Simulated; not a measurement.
# Relaxation around Bi on the Zn site in ZnS

Bi on the Zn site in ZnS, a crystal with space group F4̄3m: charge state +1, in a supercell of 54 atoms. The atoms were relaxed with r²SCAN.

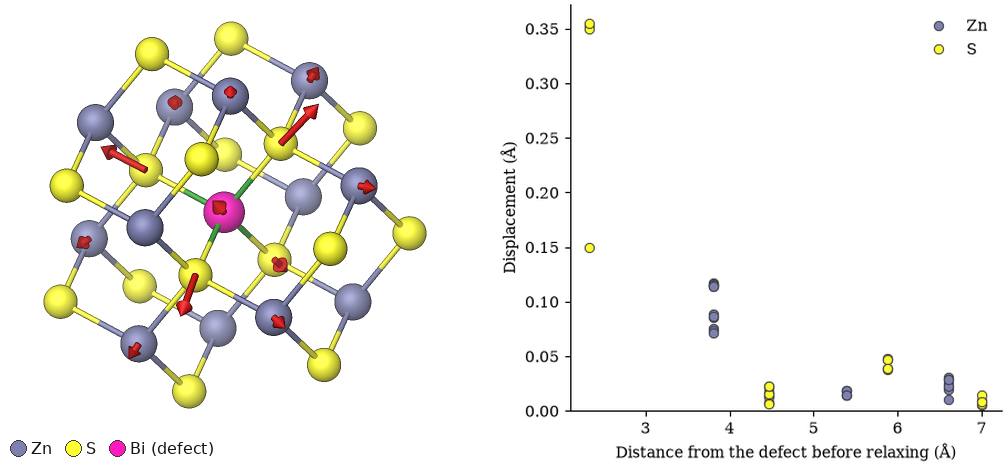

Left: the surroundings of the defect before relaxing, with arrows 4 times as long as the displacements. Right: how far each other atom moves.

The nearest neighbours of the Bi atom are four S. Their distance from it grows from 2.33 to 2.64 Å on average. Bi itself leaves the site's centre by 0.14 Å. The largest displacement of another atom is 0.35 Å; beyond 5.7 Å, half the shortest distance between a defect and its periodic image, no atom moves by more than 0.05 Å.

Run time: 3.4 min on 4 threads of Intel Xeon Platinum 8259CL at 2.50GHz (Skylake/Cascade Lake), shared host (relaxation of atoms, r2SCAN, Zn26BiS27, 54 atoms, charge +1, k-mesh 1×1×1, cutoff 500 eV).
